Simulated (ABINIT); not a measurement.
## Geometry relaxation of Ta (part 1 of 2)

System: Ta (Im-3m, 1 atom in the cell).
Method: Kohn-Sham DFT of a periodic cell, PBE, JTH PAW PBE v2.0, no spin polarisation (ABINIT 10.8.3).

The structure derives from an entry of the Crystallography Open Database.

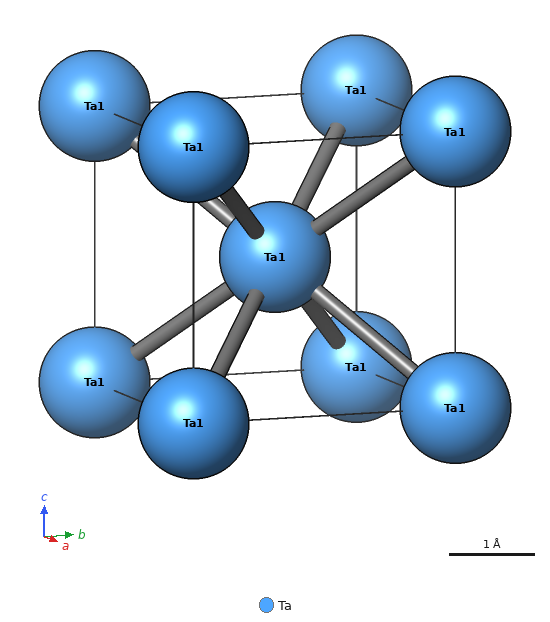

The starting structure (ball-and-stick view of the cell 2 times as large as that of the calculation, set on its symmetry axes, seen slightly off an axis; atoms are numbered from 1 in the order of the input). An atom can appear more than once, as a periodic image.

Input
```
# Pseudopotentials
pp_dirpath "./"
pseudos "Ta.GGA_PBE-JTH.xml"

# Structure
acell 3*1.0
rprim
    -3.1204669551     3.1204669551     3.1204669551
     3.1204669551    -3.1204669551     3.1204669551
     3.1204669551     3.1204669551    -3.1204669551
ntypat 1
znucl 73
natom 1
typat 1
xred
     0.0000000000     0.0000000000     0.0000000000
chkprim 0
chksymtnons 0
tolsym 1.0e-6

# Plane-wave basis
ecut 19.0
pawecutdg 38.0
pawxcdev 0

# k points
kptopt 1
ngkpt 11 11 11
nshiftk 1
shiftk 0.0 0.0 0.0

# Exchange and correlation
ixc 11

# Bands and occupations
nband 11
occopt 3
tsmear 0.00183747

# SCF cycle
nstep 100
tolvrs 1.0e-9

# Output
iomode 3
prtwf 0
prtden 0
prteig 0
prtebands 0

# Relaxation
ionmov 22
ntime 60
tolmxf 0.0002
optcell 2
dilatmx 1.08
ecutsm 0.5
```

Launched with:
```bash
abinit run.abi > log 2>&1
```

What the program printed
```
.Version 10.8.3 of ABINIT
 Symmetries : space group Im -3 m (#229); Bravais cI (body-center cubic)
================================================================================
 Values of the parameters that define the memory need of the present run
     intxc =       0    ionmov =      22      iscf =      17    lmnmax =      18
     lnmax =       6     mgfft =      24  mpssoang =       3    mqgrid =    3001
     natom =       1  nloc_mem =       2    nspden =       1   nspinor =       1
    nsppol =       1      nsym =      48    n1xccc =       1    ntypat =       1
    occopt =       3   xclevel =       2
       mpw =         621          nfft =       13824          nkpt =          56
 PAW method is used; the additional fine FFT grid is defined by:
   mgfftf=        36    nfftf =     46656
================================================================================
================================================================================

--------------------------------------------------------------------------------
------------- Echo of variables that govern the present computation ------------
--------------------------------------------------------------------------------
 -outvars: echo values of preprocessed input variables --------
            acell      1.0000000000E+00  1.0000000000E+00  1.0000000000E+00 Bohr
              amu      1.80947900E+02
          chkprim           0
      chksymtnons           0
          dilatmx      1.08000000E+00
             ecut      1.90000000E+01 Hartree
           ecutsm      5.00000000E-01 Hartree
           ionmov          22
                       outvar_i_n : Printing only first  50 k-points.
              ixc          11
                       outvar_i_n : Printing only first  50 k-points.
         kptrlatt       11    0    0      0   11    0      0    0   11
          kptrlen      5.94528804E+01
            natom           1
            nband          11
            ngfft          24      24      24
          ngfftdg          36      36      36
             nkpt          56
            nstep         100
             nsym          48
            ntime          60
           ntypat           1
                       prtocc : prtvol=0, do not print more k-points.
           occopt           3
          optcell           2
        pawecutdg      3.80000000E+01 Hartree
         pawxcdev           0
           prtden           0
        prtebands           0
           prteig           0
            prtwf           0
            rprim     -3.1204669551E+00  3.1204669551E+00  3.1204669551E+00
                       3.1204669551E+00 -3.1204669551E+00  3.1204669551E+00
                       3.1204669551E+00  3.1204669551E+00 -3.1204669551E+00
          spgroup         229
           tolmxf      2.00000000E-04
           tolsym      1.00000000E-06
           tolvrs      1.00000000E-09
           tsmear      1.83747000E-03 Hartree
            typat      1
           useylm           1
                       outvars : Printing only first  50 k-points.
            znucl       73.00000

================================================================================

 chkinp: Checking input parameters for consistency.

================================================================================
== DATASET  1 ==================================================================

--- !DatasetInfo
iteration_state: {dtset: 1, }
dimensions: {natom: 1, nkpt: 56, mband: 11, nsppol: 1, nspinor: 1, nspden: 1, mpw: 621, }
cutoff_energies: {ecut:  19.0, pawecutdg:  38.0, }
electrons: {nelect:   1.30000000E+01, charge:   0.00000000E+00, occopt:   3.00000000E+00, tsmear:   1.83747000E-03, }
meta: {optdriver: 0, ionmov: 22, optcell: 2, iscf: 17, paral_kgb: 0, }
...

 Exchange-correlation functional for the present dataset will be:
  GGA: Perdew-Burke-Ernzerhof functional - ixc=11
  J.P.Perdew, K.Burke, M.Ernzerhof, PRL 77, 3865 (1996)

 Real(R)+Recip(G) space primitive vectors, cartesian coordinates (Bohr,Bohr^-1):
 R(1)= -3.1204670  3.1204670  3.1204670  G(1)=  0.0000000  0.1602324  0.1602324
 R(2)=  3.1204670 -3.1204670  3.1204670  G(2)=  0.1602324  0.0000000  0.1602324
 R(3)=  3.1204670  3.1204670 -3.1204670  G(3)=  0.1602324  0.1602324  0.0000000
 Unit cell volume ucvol=  1.2153987E+02 bohr^3
 Angles (23,13,12)=  1.09471221E+02  1.09471221E+02  1.09471221E+02 degrees

 Coarse grid specifications (used for wave-functions):

 getcut: wavevector=  0.0000  0.0000  0.0000  ngfft=  24  24  24
         ecut(hartree)=     22.162   => boxcut(ratio)=   2.09539

 Fine grid specifications (used for densities):

 getcut: wavevector=  0.0000  0.0000  0.0000  ngfft=  36  36  36
         ecut(hartree)=     44.323   => boxcut(ratio)=   2.22250

 getcut : COMMENT -
  Note that boxcut > 2.2 ; recall that boxcut=Gcut(box)/Gcut(sphere) = 2
  is sufficient for exact treatment of convolution.
  Such a large boxcut is a waste : you could raise ecut
  e.g. ecut=   54.733640 Hartrees makes boxcut=2

--- Pseudopotential description ------------------------------------------------
- pspini: atom type   1  psp file is ./Ta.GGA_PBE-JTH.xml
 Pseudopotential format is: paw10
 basis_size (lnmax)=  6 (lmn_size= 18), orbitals=   0   0   1   1   2   2
 Spheres core radius: rc_sph= 2.41973345
 Shapefunction is SIN type: shapef(r)=[sin(pi*r/rshp)/(pi*r/rshp)]**2
 Radius for shape functions =  2.11065461
 Compensation charge density is not taken into account in XC energy/potential

   9.99818744E+02                                ecore*ucvol(ha*bohr**3)
--------------------------------------------------------------------------------

================================================================================

=== [ionmov=22] Limited-memory Broyden-Fletcher-Goldfarb-Shanno method
================================================================================

--- Iteration: ( 1/60) Internal Cycle: (1/1)
--------------------------------------------------------------------------------

---SELF-CONSISTENT-FIELD CONVERGENCE--------------------------------------------

--- !BeginCycle
iteration_state: {dtset: 1, itime: 1, icycle: 1, }
solver: {iscf: 17, nstep: 100, nline: 4, wfoptalg: 10, }
tolerances: {tolvrs: 1.00E-09, }
...

     iter   Etot(hartree)      deltaE(h)  residm     nres2
 ETOT  1  -57.614081803527    -5.761E+01 1.294E+01 3.741E+00
 ETOT  2  -58.978205164744    -1.364E+00 1.316E-01 2.164E+00
 ETOT  3  -58.972223598840     5.982E-03 6.768E-02 4.728E-01
 ETOT  4  -58.970841487796     1.382E-03 6.158E-03 6.880E-03
 ETOT  5  -58.970962611842    -1.211E-04 3.395E-03 2.593E-03
 ETOT  6  -58.970952189977     1.042E-05 1.052E-03 2.145E-05
 ETOT  7  -58.970952810091    -6.201E-07 5.933E-04 9.625E-06
 ETOT  8  -58.970952771621     3.847E-08 1.897E-04 1.722E-07
 ETOT  9  -58.970952773863    -2.243E-09 4.297E-04 2.885E-08
 ETOT 10  -58.970952773835     2.851E-11 7.817E-05 9.551E-10

 At SCF step   10       nres2   =  9.55E-10 < tolvrs=  1.00E-09 =>converged.

 Cartesian components of stress tensor (hartree/bohr^3)
  sigma(1 1)= -9.25592541E-05  sigma(3 2)=  0.00000000E+00
  sigma(2 2)= -9.25592541E-05  sigma(3 1)=  0.00000000E+00
  sigma(3 3)= -9.25592541E-05  sigma(2 1)=  0.00000000E+00

--- !ResultsGS
iteration_state: {dtset: 1, itime: 1, icycle: 1, }
comment   : Summary of ground state results
lattice_vectors:
- [ -3.1204670,   3.1204670,   3.1204670, ]
- [  3.1204670,  -3.1204670,   3.1204670, ]
- [  3.1204670,   3.1204670,  -3.1204670, ]
lattice_lengths: [   5.40481,    5.40481,    5.40481, ]
lattice_angles: [109.471, 109.471, 109.471, ] # degrees, (23, 13, 12)
lattice_volume:   1.2153987E+02
convergence: {deltae:  2.851E-11, res2:  9.551E-10, residm:  7.817E-05, diffor: null, }
etotal    :  -5.89709528E+01
entropy   :   0.00000000E+00
fermie    :   3.98638144E-02
cartesian_stress_tensor: # hartree/bohr^3
- [ -9.25592541E-05,   0.00000000E+00,   0.00000000E+00, ]
- [  0.00000000E+00,  -9.25592541E-05,   0.00000000E+00, ]
- [  0.00000000E+00,   0.00000000E+00,  -9.25592541E-05, ]
pressure_GPa:   2.7232E+00
xred      :
- [  0.0000E+00,   0.0000E+00,   0.0000E+00, Ta]
cartesian_forces: # hartree/bohr
- [ -0.00000000E+00,  -0.00000000E+00,  -0.00000000E+00, ]
force_length_stats: {min:   0.00000000E+00, max:   0.00000000E+00, mean:   0.00000000E+00, }
...

 Integrated electronic density in atomic spheres:
 ------------------------------------------------
 Atom  Sphere_radius  Integrated_density
    1        2.41973         10.64773836

---OUTPUT-----------------------------------------------------------------------

 Cartesian coordinates (xcart) [bohr]
  0.00000000000000E+00  0.00000000000000E+00  0.00000000000000E+00
 Reduced coordinates (xred)
  0.00000000000000E+00  0.00000000000000E+00  0.00000000000000E+00
 Cartesian forces (fcart) [Ha/bohr]; max,rms= 0.00000E+00 0.00000E+00 (free atoms)
 -0.00000000000000E+00 -0.00000000000000E+00 -0.00000000000000E+00
 Gradient of E wrt nuclear positions in reduced coordinates (gred)
 -0.00000000000000E+00 -0.00000000000000E+00 -0.00000000000000E+00
 Scale of Primitive Cell (acell) [bohr]
  1.00000000000000E+00  1.00000000000000E+00  1.00000000000000E+00
 Real space primitive translations (rprimd) [bohr]
 -3.12046695510000E+00  3.12046695510000E+00  3.12046695510000E+00
  3.12046695510000E+00 -3.12046695510000E+00  3.12046695510000E+00
  3.12046695510000E+00  3.12046695510000E+00 -3.12046695510000E+00
 Unitary Cell Volume (ucvol) [Bohr^3]=  1.21539866496795E+02
 Angles (23,13,12)= [degrees]
  1.09471220634491E+02  1.09471220634491E+02  1.09471220634491E+02
 Lengths [Bohr]
  5.40480730957295E+00  5.40480730957295E+00  5.40480730957295E+00
 Stress tensor in cartesian coordinates (strten) [Ha/bohr^3]
 -9.25592541342612E-05  0.00000000000000E+00  0.00000000000000E+00
  0.00000000000000E+00 -9.25592541342751E-05  0.00000000000000E+00
  0.00000000000000E+00  0.00000000000000E+00 -9.25592541342612E-05
 Total energy (etotal) [Ha]= -5.89709527738349E+01

--- Iteration: ( 2/60) Internal Cycle: (1/1)
--------------------------------------------------------------------------------

---SELF-CONSISTENT-FIELD CONVERGENCE--------------------------------------------

--- !BeginCycle
iteration_state: {dtset: 1, itime: 2, icycle: 1, }
solver: {iscf: 17, nstep: 100, nline: 4, wfoptalg: 10, }
tolerances: {tolvrs: 1.00E-09, }
...
```
